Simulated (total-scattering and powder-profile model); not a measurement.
# How small crystallites broaden the lines of LiB

LiB, orthorhombic, space group Pnma (No. 62), with a = 6.150 Å, b = 3.080 Å and c = 5.715 Å (computed by DFT). The lines were simulated for X-rays of 0.4592 Å with everything equal but the crystallites: large ones, ones of 20 nm and 5 nm, and ones with a microstrain of 0.4 %. The left panel shows the shape that the simulation gives one line, without its neighbours; the right one shows the widths of all lines.

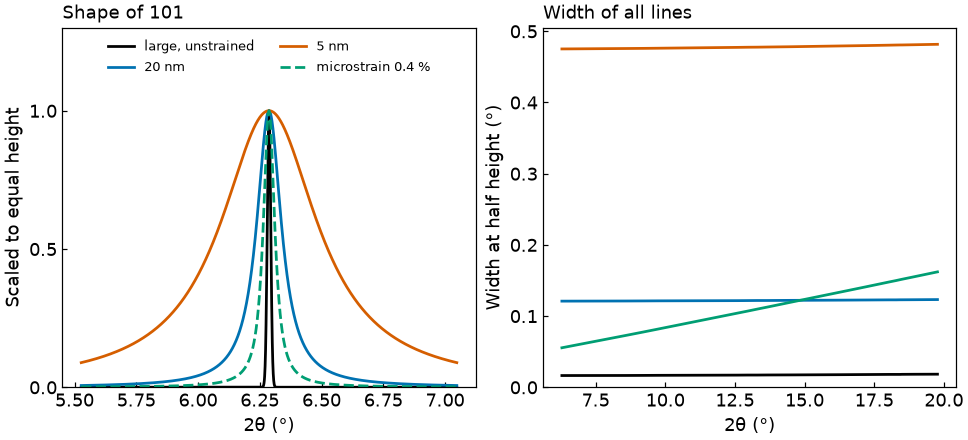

(101) at 6.3° is 0.016° wide for large, unstrained crystallites, which is the instrument's share, and 0.475° for crystallites of 5 nm. Scherrer's formula D = 0.9λ/(β cos θ), with the difference of 0.459° as β, gives 5.2 nm, close to the 5 nm put in. Microstrain, a spread of the lattice constants, broadens lines by 4ε tan θ and so acts most at high angles (0.055° to 0.162° wide over this range at 0.4 %), while the size broadens them by 1/cos θ, nearly evenly at low angles. That difference tells the two apart. The structure is taken as given: this run doesn't tell whether it is the form that the compound takes at room conditions.
